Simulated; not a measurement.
# Electron bands of WSe₂, by element

A single layer of WSe₂ with a hexagonal cell, 3.4 Å from its lowest to its highest nuclei, a = 3.290 Å in the plane. A PBE calculation with spin–orbit coupling by the program (a plane-wave cutoff of 600 eV and 18 × 18 × 1 k-points). The size of the dots shows how much of each state lies on each element, as shares of the weight projected on atoms.

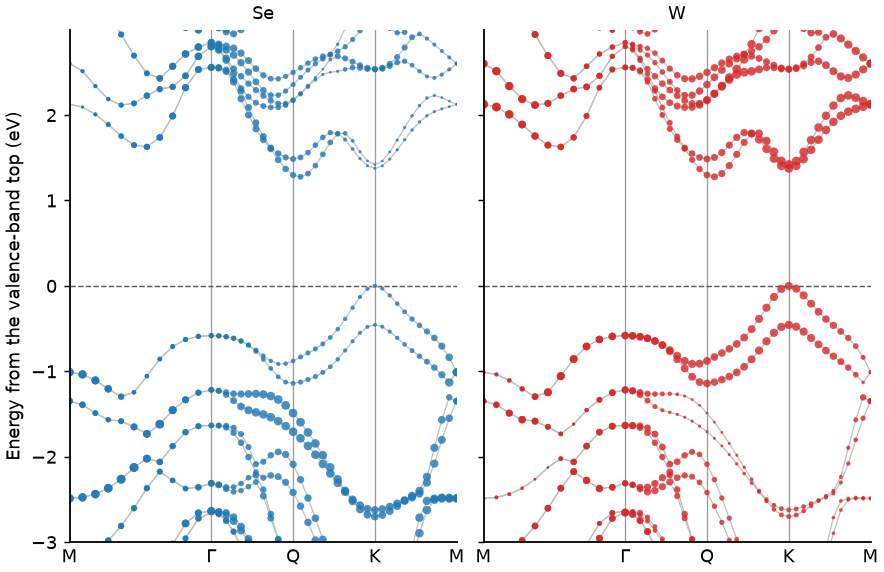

At the valence-band top, at K, 79 % of the weight lies on W and 21 % on Se. At the conduction-band bottom, between Q and K (about 9 % of the way from Q), 58 % of the weight lies on W and 42 % on Se. On the lines shown, the highest filled state is at K, the lowest empty one between Q and K (about 9 % of the way from Q). The gap between them is 1.28 eV and indirect; the smallest vertical gap is 1.38 eV, at K. PBE as a rule gives too small a gap, so the measured one is probably larger.

Measured cost: 1.7 min on 4 threads of Arm Neoverse V1, shared host (SCF and bands, PBE, spin-orbit, WSe2, 3 atoms, k-mesh 18×18×1, cutoff 600 eV).
